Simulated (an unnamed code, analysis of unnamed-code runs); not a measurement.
**V_Na in Na2WO4 (Fd-3m): charge-transition levels and formation energies**

Charge states of V_Na in Na2WO4 (Fd-3m), set against the band edges. Model: a cell of 56 host atoms with 1 Na taken out.

Calculated with the unnamed code; place-levels on PBEsol runs: charge-transition levels and formation energies with image-charge correction and potential alignment at the atomic sites; PAW set soft_1.

### Step 1. The structure

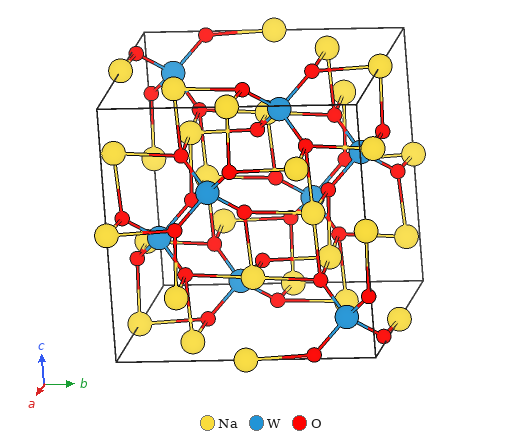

The cell as given, slightly off an axis (sodium yellow, tungsten blue, oxygen red). Some periodic images of atoms are drawn too.

The cell holds 55 atoms: 15 Na, 8 W and 32 O. Cell: a = 9.109 Å, b = 9.109 Å, c = 9.109 Å, α = 90.0°, β = 90.0°, γ = 90.0°. It derives from Na2WO4 (space group Fd-3m). Nearest the centre at fractional (0.875, 0.375, 0.625): O54 at 2.39 Å, O28 at 2.39 Å, O46 at 2.39 Å, O27 at 2.39 Å, O42 at 2.39 Å, O38 at 2.39 Å, Na3 at 3.22 Å, Na14 at 3.22 Å.

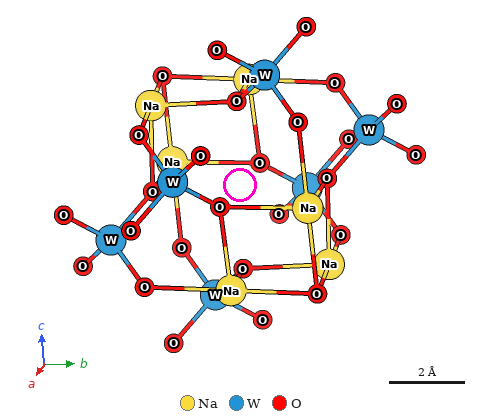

The atoms within 5 Å of the centre. A ring marks the centre wherever it is empty.

The host's dielectric constants go in as inputs: 2.86 for the electrons alone, 6.10 with the ions, from a response run on this crystal (DFPT, PBEsol) at that run's own cell.

The cell's shortest repeat is 9.1 Å.

### Step 2. Charge states

A transition level is the Fermi level at which two charge states cost the same, so each charge needs its own total energy, at its own relaxed structure.

Each atom starts 0.05 Å or so off its site in a random direction: a symmetric start keeps its symmetry, and would miss off-centre moves and Jahn–Teller distortions. Forces are taken at the zone centre alone. The cell holds 1 electron more than the neutral one, with a uniform background that keeps it neutral on the whole.

The sampling was tested on the host first: at the k-points planned (1x1x1 Gamma-centred) its energy lies 0.003 eV an atom from the dense-mesh value, under the bound of 0.02 eV set for this test; that bounds the host's error, not the defect's.

One state's input; the others differ in charge, spin, start and seed, and in occupations where the table says so.

qm1.relax_smeared/input.yaml

```yaml
crystal:
  lattice:
    - [9.10882359, 0.0, 0.0]
    - [0.0, 9.10882359, 0.0]
    - [0.0, 0.0, 9.10882359]
  atoms:
    - { symbol: Na, position: [0.125, 0.375, 0.375] }
    - { symbol: Na, position: [0.125, 0.875, 0.875] }
    - { symbol: Na, position: [0.625, 0.375, 0.875] }
    - { symbol: Na, position: [0.625, 0.875, 0.375] }
[... 3 atom lines left out ...]
    - { symbol: Na, position: [0.875, 0.625, 0.375] }
    - { symbol: Na, position: [0.375, 0.375, 0.125] }
[... 4 atom lines left out ...]
    - { symbol: Na, position: [0.125, 0.625, 0.625] }
    - { symbol: Na, position: [0.625, 0.125, 0.625] }
[... 1 atom line left out ...]
    - { symbol: W, position: [0.25, 0.25, 0.75] }
[... 1 atom line left out ...]
    - { symbol: W, position: [0.75, 0.25, 0.25] }
    - { symbol: W, position: [0.75, 0.75, 0.75] }
    - { symbol: W, position: [0.0, 0.0, 0.5] }
    - { symbol: W, position: [0.0, 0.5, 0.0] }
[... 1 atom line left out ...]
    - { symbol: W, position: [0.5, 0.5, 0.5] }
[... 3 atom lines left out ...]
    - { symbol: O, position: [0.86327612, 0.63672388, 0.63672388] }
    - { symbol: O, position: [0.13672388, 0.36327612, 0.63672388] }
[... 6 atom lines left out ...]
    - { symbol: O, position: [0.63672388, 0.63672388, 0.86327612] }
[... 2 atom lines left out ...]
    - { symbol: O, position: [0.86327612, 0.36327612, 0.36327612] }
[... 3 atom lines left out ...]
    - { symbol: O, position: [0.88672388, 0.11327612, 0.61327612] }
[... 3 atom lines left out ...]
    - { symbol: O, position: [0.61327612, 0.38672388, 0.61327612] }
[... 2 atom lines left out ...]
    - { symbol: O, position: [0.11327612, 0.61327612, 0.88672388] }
[... 4 atom lines left out ...]
    - { symbol: O, position: [0.88672388, 0.38672388, 0.88672388] }
    - { symbol: O, position: [0.88672388, 0.88672388, 0.38672388] }
  supercell: [1, 1, 1]
  defects: [{ vacancy: 10 }]
total_charge: -1
basis:
  ecutwfc: 420
  xc_grid: 2
hamiltonian:
  xc: pbesol
  pseudopotentials: { kind: paw, paw: { folder: soft_1 }, xc_functional: pbe }
kpoints:
  mp_grid: { grid: [1, 1, 1] }
scf:
  occupations: { method: fermi_dirac, width: 0.01 }
  max_iter: 60
output:
  forces: true
  charged_corrections: { epsilon: 2.86, static_epsilon: 6.1 }
relax:
  f_tol: 0.01
  max_steps: 80
  random_displacement: { amplitude: 0.05, seed: 202 }
checkpoint:
  write: "../qm1.relax_smeared.run"
  compress: false
  write_wavefunctions: true
  write_every: 100000
```

Launch:

```
$ dft run input.yaml --threads 4 --pin off --max-ram 7536MiB --backend cpu --events-out ev --progress --plain --runs-dir out
```

The run of this state that the levels use, under PBEsol:

qm1.point/input.yaml

```yaml
crystal:
  checkpoint: "../qm1.relax_smeared.run"
  host: checkpoint
total_charge: -1
basis:
  ecutwfc: 420
  xc_grid: 2
hamiltonian:
  xc: pbesol
  pseudopotentials: { kind: paw, paw: { folder: soft_1 }, xc_functional: pbe }
kpoints:
  mp_grid: { grid: [1, 1, 1] }
scf:
  occupations: { method: fermi_dirac, width: 0.01 }
  max_iter: 60
output:
  forces: true
  eigenvalues: true
  charged_corrections:
    epsilon: 2.86
    static_epsilon: 6.1
    defect_position: [0.875, 0.375, 0.625]
  eigenstates: { localisation: true }
  populations: true
  band_densities: [{ bands: [v1, v1] }, { bands: [c1, c1] }]
  write_density: true
  write_potential: true
  volumetric_format: npy
  elf: true
checkpoint:
  read: "../qm1.relax_smeared.run"
  write: "../qm1.point.run"
  compress: false
  write_wavefunctions: false
  write_every: 100000
```

Relaxations under PBEsol at the zone centre alone; times on 4 threads of Arm Neoverse V1, shared host:

```csv
charge,moment (μB),occupations,outcome,steps,largest displacement against the far atoms (Å),time
−1,0,fermi-dirac,converged,5,0.14,25 s
0,1,fermi-dirac,converged,5,0.14,75 s
```

Single points under PBEsol at the zone centre alone; times on 4 threads of Arm Neoverse V1, shared host:

```csv
charge,moment (μB),occupations,outcome,time
−1,0,fermi-dirac,converged,4.5 s
0,1,fermi-dirac,converged,16 s
```

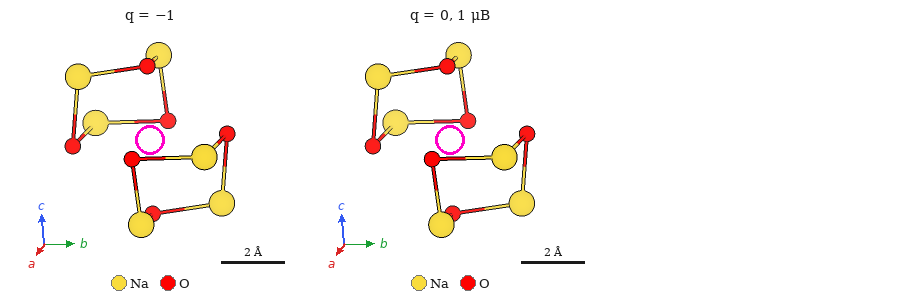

The structures near the centre after relaxation with PBEsol, by charge. A ring marks the centre wherever it is empty.

Distances (Å) from the ideal centre to the nearest atoms after relaxation with PBEsol:

```csv
charge,moment (μB),1.,2.,3.,4.,5.,6.
−1,0,O 2.51,O 2.52,O 2.52,O 2.52,O 2.52,O 2.53
0,1,O 2.51,O 2.52,O 2.52,O 2.52,O 2.52,O 2.52
```

### Step 3. Placing the levels, PBEsol

A charged cell interacts with its images and the background, and its potential has another zero than the host's. place-levels removes the first by a point-charge model, screened by the static dielectric constant since the ions have relaxed around the charge, and the second by comparing potentials at atoms far from the defect.

The host is a run of the defect-free crystal in the same cutoffs, grids and k-points, so that basis and sampling errors cancel in part in the differences. Its band edges come from a run of the primitive cell that searches the zone for them. Chemical potentials are energies per atom of Na (bcc), run with the same functional and cutoff.

levels.point.yaml

```yaml
host:
  run: host.point.run
  levels_from: { run: edges.point.run }
states: [qm1.point.run, q0_M1.point.run]
geometry_from:
  qm1.point.run: qm1.relax_smeared.run
  q0_M1.point.run: q0_M1.relax_smeared.run
  host.point.run: host.relax.run
chemical_potentials:
  Na:
    energy: -1475.868459
    dataset: <sha256 of the dataset>
epsilon: 2.86
static_epsilon: 6.1
vertical:
  - { from: qm1.point.run, to: qm1.point_neutral.run }
```

Launch:

```
$ dft place-levels levels.point.yaml -- --threads 4 --pin off --max-ram 7536MiB
```

Numbers of over 12 decimals in the logs are rounded to 6 here.

The program printed:

```text
[... repeated set-up lines and file paths are left out, and long positions are rounded to six places ...]
(0/-1) 0.309 eV above the valence edge, 4.668 eV under the conduction edge
formation energy of charge 0: +5.012 eV with the Fermi level at the valence edge
formation energy of charge -1: +5.321 eV with the Fermi level at the valence edge
vertical -1 to 0: no energy, since no alignment is typed
  the change from vertical[0].from (qm1.point.run) to vertical[0].to (qm1.point_neutral.run): by its potential at epsilon 2.86 it stands at 0.876 0.374 0.624, with an rms radius of about 6.1 Å (3.5 3.5 3.5 Å across the planes of the cell's vectors); [...]
  edges by pbesol of host.levels_from (edges.point.run), its mesh sampled to repeats of 32.20 Å (the valence edge -0.005 eV and the conduction edge -0.003 eV from those of the host's own run), gap 4.977 eV; the host is sampled to repeats of 9.11 Å
  the defect's cells are sampled to repeats of 9.11 Å, like sampling
  charge 0: +0.000 eV for its dipole among its images, +0.000 omitted
  states[1] (q0_M1.point.run): levels filled in part (TS 0.016 eV): its energy is of no whole electron's
  charge -1: -122175.9432 eV with its correction of +0.481 eV, at epsilon 6.1, aligned at sites: -0.1136 eV, mean over 29 atomic sites at or beyond 4.55 Å from the defect at [0.8750, 0.3750, 0.6250], with -0.000000 for the charge's moments and without [...]
  of states[1] (q0_M1.point.run): its only k-point is the zone centre, where a defect's energies can be off by tenths of an eV or more: see "From the zone centre to a mesh" in the quickstart; stability_check_not_made; [...]
  of states[0] (qm1.point.run): it parts from the run at its places by a charge that spreads by about 3.5 Å along one vector (1.6 Å or more is wide), by its potential at epsilon 2.86, taken for that of held ions (one typed too small widens it), where the cell [...]
  of vertical[0].from (qm1.point.run): its only k-point is the zone centre, where a defect's energies can be off by tenths of an eV or more: see "From the zone centre to a mesh" in the quickstart; [...]
  vertical[0].to (qm1.point_neutral.run): levels filled in part (TS 0.017 eV): its energy is of no whole electron's
  of vertical[0].to (qm1.point_neutral.run): its only k-point is the zone centre, where a defect's energies can be off by tenths of an eV or more: see "From the zone centre to a mesh" in the quickstart; seeded_moment_not_kept; stability_check_not_made
```

Run time: 0.24 s. Hardware: 4 threads of Arm Neoverse V1, shared host.

Levels between the charges placed, in eV above the valence top:

```csv
,gap (eV),(0/−1)
PBEsol,4.98,0.31
```

Corrections by state:

```csv
charge,moment (μB),image terms and alignment (eV),band filling (eV),ε used,"over the lowest of its charge, as the program ranks them, band filling apart (eV)"
0,1.0,0.000,-,-,0.000
−1,0.0,0.481,-,6.10,0.000
```

The charged structures listed were also run neutral, and place-levels reads from each pair, by the potential or the spins, how wide the charge is by which they differ; that can be the carrier of either run.

```csv
charge,rms radius (Å),spread where it is widest against the cell (Å),wide from (Å),reading
−1,6.1,3.51,1.58,wide
```

The neutral runs of these pairs need not share the spin of the lowest neutral state, and very wide values only mean spread over the cell.

From the program's caveats on the states, each cut to its opening words:

- charge 0 (1 μB), −1: its only k-point is the zone centre, where a defect's energies can be off by tenths of an eV or more
- charge 0 (1 μB): flagged: stability check not made
- charge −1: it parts from the run at its places by a charge that spreads by about 3.5 Å along one vector (1.6 Å or more is wide), by its potential at epsilon 2.86, taken [...]

Chemical potentials of the elements' reference phases, run alike. Formation energy by charge state (elemental references; gap 4.98 eV):

```csv
charge,at valence top (eV),at conduction bottom (eV),correction included (eV)
0,5.01,5.01,0.00
−1,5.32,0.34,0.48
```

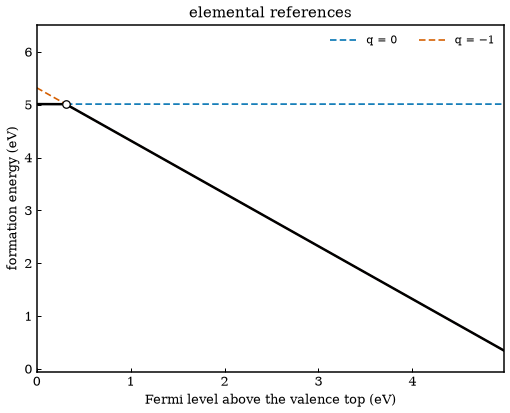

Formation energy against Fermi level; the thick line follows the lowest charge state and circles mark the transition levels.

The charge transition levels (eV, zero at the valence-band top of the host):

```csv
,conduction bottom,valence top
V_Na,4.98,0.00
```

```csv
,level,energy (eV)
V_Na,(0/−1),0.31
```

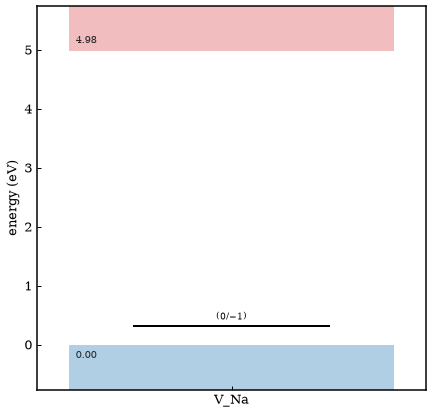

Charge transition levels. Shaded: valence and conduction bands.

### Step 4. Results

| Item | Value |
| --- | --- |
| gap of the host | 4.98 eV (PBEsol) |
| level (0/minus 1) | 0.31 eV above the valence top |
| lowest of the charges placed, just above the valence top (0.02 eV) | 0 |
| lowest of the charges placed, just below the conduction bottom (0.02 eV) | −1 |
| lowest formation energy at mid-gap of the charges run, elemental references | 2.83 eV |

In words: Of the charges placed (−1 and 0), the lowest changes at 0.31 eV (0/−1) above the valence top, in a gap of 4.98 eV. (0/−1) lies nearer to a band edge than the share of the finite-size correction in it (0.48 eV), and that correction holds for a localised charge alone. Charges above 0 and below −1 were not placed, so these runs say nothing of levels that involve them. States placed: 0 at 1 μB; −1 at 0 μB. Other spin states or structures, where not listed, weren't placed. Limits: sampling at the zone centre alone can move energies of charged and open-shell states by tenths of an eV or more in cells of this size; PBEsol makes the gap too small and tends to spread out bound carriers; where a gas molecule sets a chemical potential or the host's formation energy, its binding is uncorrected; spin–orbit coupling, which can matter with heavy atoms, is left out.

[Logs are printed without paths, hosts, clocks, repeated set-up lines and the standing remarks that a program may print on its own settings, such as how far it seeks lower states.]

[Hosts, paths, dates, database ids (printed as entryN), source tags and the programs' standing remarks are cut or masked in the printed files.]

[Where a table of states has a column of steps, it counts the stored structures, which are thinned; the runs took as many ionic steps or more.]

[A defect's name tells the site on which it was built; relaxed atoms can leave that site.]

[For some hosts the program warned that the k-mesh of the response run may be too coarse for force constants and the static dielectric constant; such warnings are not shown here.]
